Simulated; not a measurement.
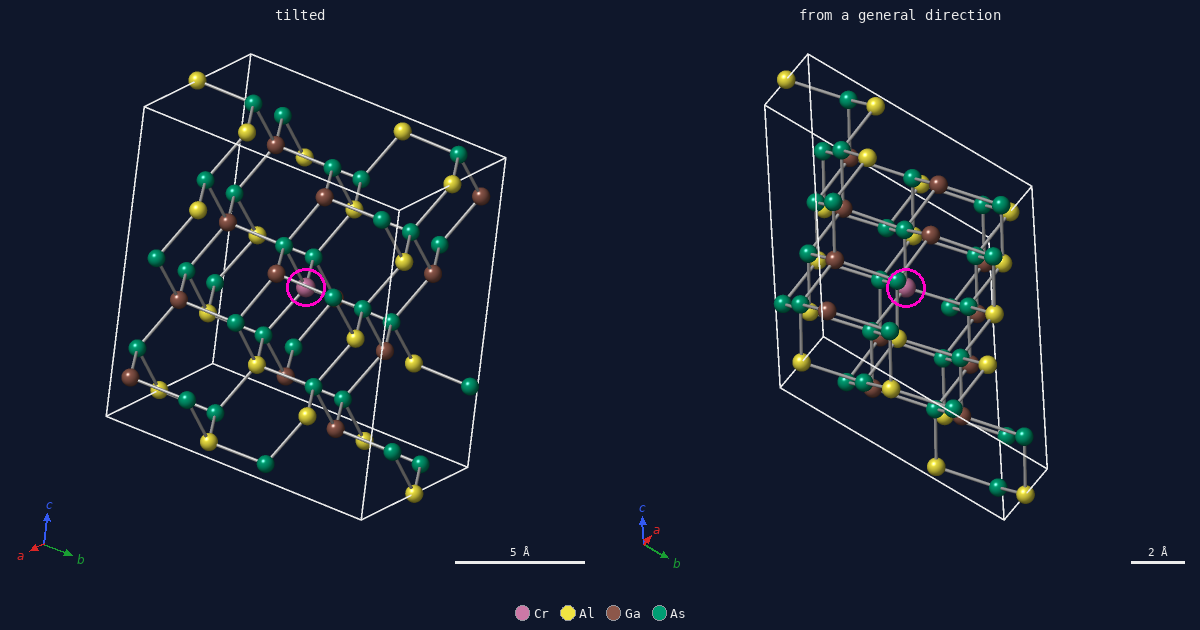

Structure drawing (ball-and-stick), viewed slightly off an axis and from a general direction. Atoms at the boundary of the supercell (the box) are drawn once for each face, edge or corner they touch. The host is AlGaAs₂, in a cell of 48 sites, and the cell carries a charge of -1. A ring marks the defect's site.

Question: Identify the point defect.

Answer: Chromium on an aluminium site (a substitutional impurity). It is bonded to four As in a tetrahedral arrangement at about 2.5 Å.

Level of theory and settings: unnamed code, DFT PBE, scalar-relativistic, plane waves, PAW, a basis cut at 420 eV, k-points on a 2×2×2 grid, Gaussian smearing of 0.01 eV, collinear spins.

Question: Does a spin moment come with the defect?

Answer: Yes, 4.0 μB in the cell.

The atoms were relaxed in the host's cell with DFT PBE, scalar-relativistic, plane waves, PAW.

The PBE relaxation behind this (48 atoms in its input) took 3.3 min of wall time on 4 threads of Intel Xeon 6975P-C (Granite Rapids), with a peak memory of 7.2 GiB. The machine was shared, and the program was a development build.
